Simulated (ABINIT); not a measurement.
# Electron bands of CaSe

CaSe (space group Fm3̄m, No. 225); a = 5.912 Å. The plot shows bands calculated in ABINIT with the LDA functional (a plane-wave cutoff of 1061 eV). Dots are the computed points. Zero is the top of the valence band.

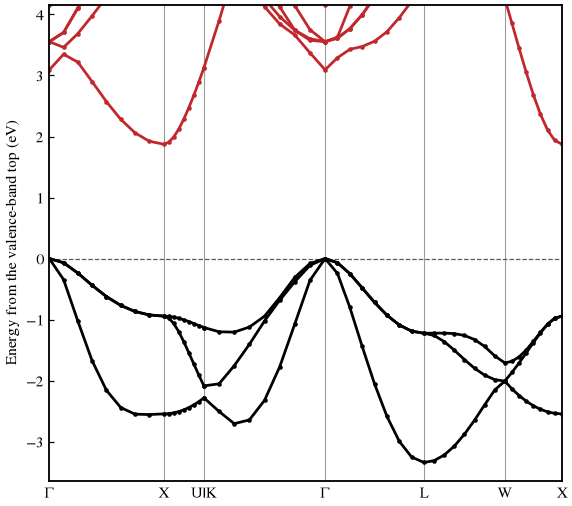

Along this path the valence-band top lies at Γ and the conduction-band bottom at X. That makes an indirect gap of 1.87 eV. Vertical transitions start at 2.82 eV, at X. The top valence bands (3 of them) reach down to −3.3 eV. LDA as a rule gives too small a gap, so the measured one is probably larger. The run leaves out spin–orbit coupling, which splits some of these bands by up to a few tenths of an eV.

```
point  highest filled (eV)  lowest empty (eV)  difference (eV)
    Γ                 0.00               3.09             3.09
    X                −0.94               1.87             2.82
    U                −1.13               3.13             4.26
    K                −1.13               3.13             4.26
    L                −1.22               4.38             5.60
    W                −1.71               4.26             5.97
```

Some of these levels lie outside the frame of the plot.

Measured cost of this study's runs, whether or not they are used above (ABINIT, LDA, CaSe, 2 atoms, cutoff 39 Ha), all on 4 MPI ranks of Arm Neoverse V2, shared host:

| run | k-mesh | wall time |
| --- | --- | --- |
| SCF | 6×6×6 | 11 s |
| bands | – | 22 s |

Each time is that of one step. Some steps read the files of earlier runs, which need not all be listed here.
